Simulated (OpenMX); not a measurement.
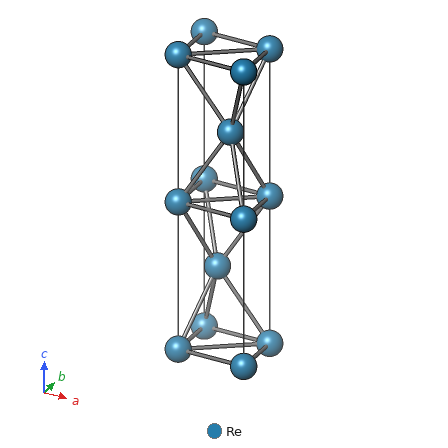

System: Re, space group P6_3/mmc (No. 194). The picture shows the conventional cell.

Starting cell:
```xyz
4
Lattice="2.7664 0.0000 0.0000 -1.3832 2.3958 0.0000 0.0000 0.0000 8.9388" Properties=species:S:1:pos:R:3 pbc="T T T"
Re    1.3832    0.7986    6.7041
Re    0.0000    0.0000    4.4694
Re    0.0000    1.5972    2.2347
Re    0.0000    0.0000    0.0000
```

Computed with OpenMX 3.8.5: DFT in numerical atomic orbitals with pseudopotentials, no spin polarisation; energies at scaled volumes of the given cell, shape and fractions fixed, counted from the fit's minimum, third-order Birch-Murnaghan fit. Level: PBE.

- k mesh: 11×11×3
- occupations: Fermi–Dirac
- smearing width: 0.05 eV
- potentials: OpenMX 2013 PBE set
- program settings: basis quick, basis files Re Re7.0-s3p2d2, grid cutoff 5442.28 eV, grid points 28-28-108

Describe the result: the energy against volume. The volume takes the values 13.92, 14.22, 14.51, 14.81, 15.11, 15.40, 15.70 Å³/atom.

A third-order Birch–Murnaghan fit gives V0 = 15.05 Å³/atom, B0 = 364 GPa and B′ = 4.5. The energy is 110 meV/atom at volume 13.92 Å³/atom and 30 meV/atom at 15.70 Å³/atom; the lowest computed point is at volume 15.11 Å³/atom (0 meV/atom), and no other minimum shows.

| volume (Å³/atom) | energy (meV/atom) |
| --- | --- |
| 13.92 | 110 |
| 14.22 | 57 |
| 14.51 | 23 |
| 14.81 | 4 |
| 15.11 | 0 |
| 15.40 | 9 |
| 15.70 | 30 |

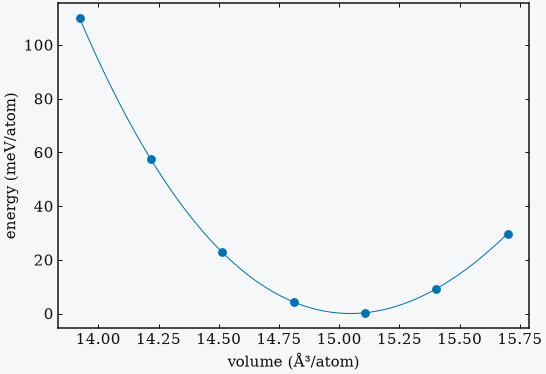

Note: shape and atomic fractions are frozen while scaling, which makes layered, chain and framework solids too stiff.

Timing: 7 of the runs behind this (PBE single point; inputs of 4 atoms) took 3.3 to 4.5 min of wall time each (median 3.9 min), on one thread of Arm Neoverse V1. Launch command: `openmx Re.dat -nt 1 > Re.std`. The hosts were shared with other jobs, which can slow a run.
